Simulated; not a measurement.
# C2H10GaOP: one molecule under many settings

How do the results and run time of C2H10GaOP respond when the settings are drawn wide?

Program: an electronic-structure code, Gaussian basis. Level of theory: the settings change from run to run. These are calculated values, not measurements.

1 further run of the same task is left out (it didn't finish).

## (1) The geometry

An earlier PBE0-D4 in a triple-zeta def2 set relaxation fixed the geometry.

SMILES `[CH3][Ga-]([CH3])([OH])[PH3+]`, 15 atoms, charge 0, spin multiplicity 1.

Atoms are counted from 1 here; the program's logs count them from 0.

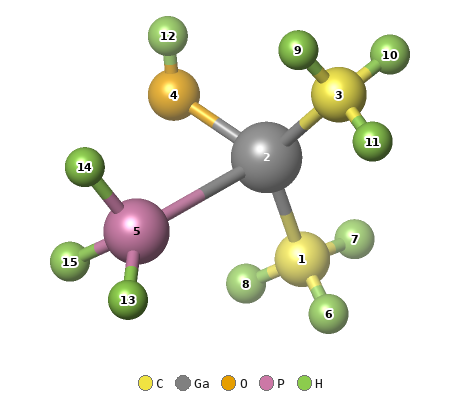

The geometry (carbon yellow, gallium grey, oxygen amber, phosphorus pink, hydrogen green); atoms are numbered from 1 in the order of the file.

## (2) wB97X/def2-TZVPD

This run has charge +1, multiplicity 2.

The input, in.yaml:

```yaml
crystal:
  periodic: [false, false, false]
  atoms:
    - {symbol: C, position_ang: [-1.846916, -0.037372, 1.100286]}
    - {symbol: Ga, position_ang: [-0.160993, -0.573517, 0.236430]}
    - {symbol: C, position_ang: [1.591286, -0.870868, 1.100996]}
    - {symbol: O, position_ang: [-0.436643, -1.418998, -1.368584]}
    - {symbol: P, position_ang: [0.270060, 1.540137, -1.333743]}
    - {symbol: H, position_ang: [-1.725373, 0.864764, 1.704042]}
    - {symbol: H, position_ang: [-2.200279, -0.832895, 1.761653]}
    - {symbol: H, position_ang: [-2.620873, 0.142235, 0.351689]}
    - {symbol: H, position_ang: [2.395918, -0.953617, 0.366931]}
    - {symbol: H, position_ang: [1.572099, -1.797712, 1.680890]}
    - {symbol: H, position_ang: [1.837158, -0.058227, 1.788400]}
    - {symbol: H, position_ang: [0.321109, -1.926846, -1.663082]}
    - {symbol: H, position_ang: [0.537640, 2.921753, -1.172624]}
    - {symbol: H, position_ang: [1.261836, 1.282509, -2.303386]}
    - {symbol: H, position_ang: [-0.818029, 1.667854, -2.220497]}
basis:
  gaussian: {orbitals: def2-TZVPD}
total_charge: 1
magnetization: {spin_polarized: true, initial_magnetization: 1}
hamiltonian: {xc: {name: wB97X}}
```

Launch:

```
$ dft run in.yaml --threads 2 --pin off --events-out ev --progress --plain --max-ram 32768MiB --backend cuda --devices 0, --max-vram 18GiB
```

The log of the run:

```text
Functional definition: wB97X
  name "wB97X"
  cite "Chai & Head-Gordon, J. Chem. Phys. 128, 084106 (2008) doi:10.1063/1.2834918"
  cite "Becke, J. Chem. Phys. 107, 8554 (1997) doi:10.1063/1.475007"
  parameter omega = 0.3/bohr
  parameter cx = 0.157706
  parameter cx1 = 0.726479
  parameter cx2 = 1.04760
  parameter cx3 = -5.70635
  parameter cx4 = 13.2794
  parameter css1 = -4.33879
  parameter css2 = 18.2308
  parameter css3 = -31.7430
  parameter css4 = 17.2901
  parameter cos1 = 2.37031
  parameter cos2 = -11.3995
  parameter cos3 = 6.58405
  parameter cos4 = -3.78132
  # The coefficients of nought are those of the uniform gas.
  exchange = spin_sum(e_x_unif_sr(omega)*poly(b97_u_x, 1 - cx, cx1, cx2, cx3, cx4)) + cx*exact_x_sr(omega)
      + exact_x_lr(omega)
  correlation = spin_sum(e_c_pw_same_spin*poly(b97_u_same, 1, css1, css2, css3, css4))
      + integral(e_c_pw_opposite_spin*poly(b97_u_opposite, 1, cos1, cos2, cos3, cos4))
1727 factors; their error is unknown
662 factors; integrals over basis functions are off by at most 5.7e-6 eV
mean field evaluation 1: about -65927.4966 eV, gradient 6.6e1 eV
mean field evaluation 2: about -65901.3105 eV, gradient 1.0e2 eV
mean field evaluation 4: about -65944.0618 eV, gradient 5.8e0 eV
mean field evaluation 8: about -65944.3849 eV, gradient 1.3e0 eV
mean field evaluation 16: about -65944.4474 eV, gradient 4.5e-1 eV
mean field evaluation 32: about -65944.8569 eV, gradient 7.2e-6 eV
mean field -65944.85691176 eV, -2423.4287924776 hartree, gradient 7.3e-6 eV, S^2 0.768424; 4 other end points of the search recorded, 0 dependent functions left out
reference -65944.85686451 eV, -2423.4287907415 hartree; 38, 37 occupied and 263, 264 virtual orbitals, 1727 factors
Total energy: -65944.85686451 eV, -2423.4287907415 hartree
```

Run time: 14 s. Hardware: 1 × H100 (card shared with other runs) with 2 threads of AMD EPYC 7R13, shared host; peak host memory 1.1 GiB.

⟨S²⟩ 0.768.

## (3) PBE-QIDH/def2-mTZVP

This run has density fitting with cc-pVTZ-jkfit, finite nuclei.

in.yaml: that of step 2 with these lines changed.

```diff
@@ -19,5 +19,4 @@
 basis:
-  gaussian: {orbitals: def2-TZVPD}
-total_charge: 1
-magnetization: {spin_polarized: true, initial_magnetization: 1}
-hamiltonian: {xc: {name: wB97X}}
+  gaussian: {orbitals: def2-mTZVP, fitting: {mean_field: cc-pVTZ-jkfit}, nuclear_model: gaussian}
+hamiltonian: {xc: {name: PBE-QIDH}}
+output: {forces: true}
```

Launch:

```
$ dft run in.yaml --threads 2 --pin off --events-out ev --progress --plain --max-ram 32768MiB --backend cpu
```

The log of the run (excerpt; [...] marks lines left out):

```text
Functional definition: PBE-QIDH
  name "PBE-QIDH"
  cite "Brémond, Sancho-García, Pérez-Jiménez & Adamo, J. Chem. Phys. 141, 031101 (2014) doi:10.1063/1.4890314"
  cite "Perdew, Burke & Ernzerhof, Phys. Rev. Lett. 77, 3865 (1996) doi:10.1103/PhysRevLett.77.3865"
[...]
865 factors; integrals over basis functions are off by at most 1.2e-1 eV
[...]
mean field -65915.15664857 eV, -2422.3373279370 hartree, gradient 1.9e-6 eV, S^2 0.000000; 0 other end points of the search recorded, 0 dependent functions left out
17 core orbitals not correlated: weight in the atoms' cores, before any rotation towards them, 1.000 or more for the frozen orbitals, at most 0.000 for the correlated occupied ones
reference -65915.15666533 eV, -2422.3373285528 hartree; 21, 21 occupied and 112, 112 virtual orbitals, 865 factors
second order -24.57527452 eV of doubles, -0.00000000 eV of singles
[...]
Atom 5 at    -1.725373     0.864764     1.704042 Å, force    -0.040672    -0.123817    -0.079670 eV/Å
Atom 6 at    -2.200279    -0.832895     1.761653 Å, force     0.018457     0.130305    -0.087546 eV/Å
Atom 7 at    -2.620873     0.142235     0.351689 Å, force     0.091188    -0.021957     0.123439 eV/Å
Atom 8 at     2.395918    -0.953617     0.366931 Å, force    -0.098853     0.006583     0.117260 eV/Å
Atom 9 at     1.572099    -1.797712     1.680890 Å, force     0.037391     0.133206    -0.074571 eV/Å
Atom 10 at     1.837158    -0.058227     1.788400 Å, force    -0.009868    -0.123780    -0.089356 eV/Å
Atom 11 at     0.321109    -1.926846    -1.663082 Å, force     0.024797    -0.050028    -0.041047 eV/Å
Atom 12 at     0.537640     2.921753    -1.172624 Å, force    -0.025849    -0.140897     0.037090 eV/Å
Atom 13 at     1.261836     1.282509    -2.303386 Å, force    -0.072228    -0.007035     0.104793 eV/Å
Atom 14 at    -0.818029     1.667854    -2.220497 Å, force     0.074819    -0.027006     0.095296 eV/Å
Dipole moment:     0.359416     0.513759    -0.125593 e Å
```

It took 16 s on 2 threads of AMD EPYC 7R13, shared host; peak memory 0.52 GiB.

Largest force 0.287 eV/Å, dipole 3.07 D.

## (4) PBE0/pcseg-2

in.yaml: that of step 3 with these lines changed.

```diff
@@ -19,4 +19,4 @@
 basis:
-  gaussian: {orbitals: def2-mTZVP, fitting: {mean_field: cc-pVTZ-jkfit}, nuclear_model: gaussian}
-hamiltonian: {xc: {name: PBE-QIDH}}
+  gaussian: {orbitals: pcseg-2}
+hamiltonian: {xc: {name: PBE0}}
 output: {forces: true}
```

Launch:

```
$ dft run in.yaml --threads 2 --pin off --events-out ev --progress --plain --max-ram 32768MiB --backend cuda --devices 0, --max-vram 18GiB
```

The log of the run (excerpt; [...] marks lines left out):

```text
Functional definition: PBE0
  name "PBE0"
  cite "Adamo & Barone, J. Chem. Phys. 110, 6158 (1999) doi:10.1063/1.478522"
  cite "Perdew, Burke & Ernzerhof, Phys. Rev. Lett. 77, 3865 (1996) doi:10.1103/PhysRevLett.77.3865"
  parent pbe
[...]
1689 factors; their error is unknown
[...]
mean field -65939.81969822 eV, -2423.2436782944 hartree, gradient 5.0e-5 eV, S^2 0.000000; 0 other end points of the search recorded, 0 dependent functions left out
[...]
reference -65939.81974780 eV, -2423.2436801165 hartree; 38, 38 occupied and 269, 269 virtual orbitals, 1689 factors
Total energy: -65939.81974780 eV, -2423.2436801165 hartree
Atom 0 at    -1.846916    -0.037372     1.100286 Å, force    -0.027893     0.000651     0.016959 eV/Å
Atom 1 at    -0.160993    -0.573517     0.236430 Å, force    -0.015319    -0.015287     0.027533 eV/Å
[...]
Atom 5 at    -1.725373     0.864764     1.704042 Å, force    -0.003510    -0.022030    -0.013066 eV/Å
Atom 6 at    -2.200279    -0.832895     1.761653 Å, force     0.006004     0.016839    -0.014836 eV/Å
Atom 7 at    -2.620873     0.142235     0.351689 Å, force     0.013426    -0.004551     0.020847 eV/Å
Atom 8 at     2.395918    -0.953617     0.366931 Å, force    -0.015327    -0.000089     0.019699 eV/Å
Atom 9 at     1.572099    -1.797712     1.680890 Å, force     0.000746     0.019380    -0.012731 eV/Å
Atom 10 at     1.837158    -0.058227     1.788400 Å, force    -0.004346    -0.019847    -0.015341 eV/Å
Atom 11 at     0.321109    -1.926846    -1.663082 Å, force    -0.092728     0.045029     0.017926 eV/Å
Atom 12 at     0.537640     2.921753    -1.172624 Å, force     0.001140     0.000840     0.005527 eV/Å
Atom 13 at     1.261836     1.282509    -2.303386 Å, force     0.001767    -0.001242    -0.000682 eV/Å
Atom 14 at    -0.818029     1.667854    -2.220497 Å, force    -0.002709    -0.001365    -0.000500 eV/Å
Dipole moment:     0.354936     0.490509    -0.115110 e Å
```

It took 4.2 s on 1 × H100 (card shared with other runs) with 2 threads of AMD EPYC 7R13, shared host; peak host memory 0.91 GiB.

Largest force 0.126 eV/Å, dipole 2.96 D.

## (5) PBEsol/pcseg-2

Options: unrestricted orbitals, atoms shaken by 0.03 Å, density fitting with cc-pVTZ-jkfit, D4 dispersion.

The input, in.yaml:

```yaml
crystal:
  periodic: [false, false, false]
  atoms:
    - {symbol: C, position_ang: [-1.809109, -0.054199, 1.096352]}
    - {symbol: Ga, position_ang: [-0.156053, -0.509766, 0.233565]}
    - {symbol: C, position_ang: [1.583861, -0.890986, 1.142045]}
    - {symbol: O, position_ang: [-0.436457, -1.454291, -1.387505]}
    - {symbol: P, position_ang: [0.324413, 1.552835, -1.351976]}
    - {symbol: H, position_ang: [-1.706540, 0.830112, 1.698646]}
    - {symbol: H, position_ang: [-2.191969, -0.778742, 1.789938]}
    - {symbol: H, position_ang: [-2.624439, 0.091974, 0.352567]}
    - {symbol: H, position_ang: [2.383985, -0.948025, 0.353628]}
    - {symbol: H, position_ang: [1.594574, -1.748401, 1.642238]}
    - {symbol: H, position_ang: [1.842829, -0.061628, 1.750731]}
    - {symbol: H, position_ang: [0.322861, -1.900976, -1.682827]}
    - {symbol: H, position_ang: [0.536737, 2.903361, -1.206844]}
    - {symbol: H, position_ang: [1.284259, 1.309811, -2.260525]}
    - {symbol: H, position_ang: [-0.801210, 1.615448, -2.210821]}
basis:
  gaussian: {orbitals: pcseg-2, fitting: {mean_field: cc-pVTZ-jkfit}}
magnetization: {spin_polarized: true, initial_magnetization: 0}
hamiltonian: {xc: {name: PBEsol}, dispersion: d4}
output: {forces: true}
```

Launched as before.

The log of the run (excerpt; [...] marks lines left out):

```text
Functional definition: PBEsol
  name "PBEsol"
  cite "Perdew et al., Phys. Rev. Lett. 100, 136406 (2008) doi:10.1103/PhysRevLett.100.136406"
  cite "Perdew, Burke & Ernzerhof, Phys. Rev. Lett. 77, 3865 (1996) doi:10.1103/PhysRevLett.77.3865"
  parent pbesol
[...]
865 factors; integrals over basis functions are off by at most 8.5e-1 eV
[...]
mean field -65865.10112611 eV, -2420.4978214155 hartree, gradient 2.4e-5 eV, S^2 0.000000; 0 other end points of the search recorded, 0 dependent functions left out
[...]
reference -65865.10119175 eV, -2420.4978238276 hartree; 38, 38 occupied and 269, 269 virtual orbitals, 865 factors
Total energy: -65865.22518804 eV, -2420.5023806073 hartree
Atom 0 at    -1.809109    -0.054199     1.096352 Å, force    -0.842103     0.290928    -0.898273 eV/Å
Atom 1 at    -0.156053    -0.509766     0.233565 Å, force     0.684262    -1.048652    -0.643107 eV/Å
[...]
Atom 5 at    -1.706540     0.830112     1.698646 Å, force     0.079601     0.974325     0.311138 eV/Å
Atom 6 at    -2.191969    -0.778742     1.789938 Å, force    -0.070485    -0.998545     0.497934 eV/Å
Atom 7 at    -2.624439     0.091974     0.352567 Å, force     0.300309     0.120300     0.196706 eV/Å
Atom 8 at     2.383985    -0.948025     0.353628 Å, force    -0.431089    -0.018275     0.394730 eV/Å
Atom 9 at     1.594574    -1.748401     1.642238 Å, force    -0.105523    -3.938850     2.463066 eV/Å
Atom 10 at     1.842829    -0.061628     1.750731 Å, force     0.315376     0.981143     1.015178 eV/Å
Atom 11 at     0.322861    -1.900976    -1.682827 Å, force     1.932755    -1.101086    -0.667860 eV/Å
Atom 12 at     0.536737     2.903361    -1.206844 Å, force     0.189532     1.218900     0.113527 eV/Å
Atom 13 at     1.284259     1.309811    -2.260525 Å, force     1.332594    -0.362143    -1.365414 eV/Å
Atom 14 at    -0.801210     1.615448    -2.210821 Å, force     0.008940     0.027507    -0.122275 eV/Å
Dipole moment:     0.342334     0.613735    -0.129331 e Å
```

It took 8 s on 1 × H100 (card shared with other runs) with 2 threads of AMD EPYC 7R13, shared host; peak host memory 0.82 GiB.

Largest force 5.228 eV/Å, dipole 3.43 D, ⟨S²⟩ 0.000.

(Continued in part 2 of 2.)
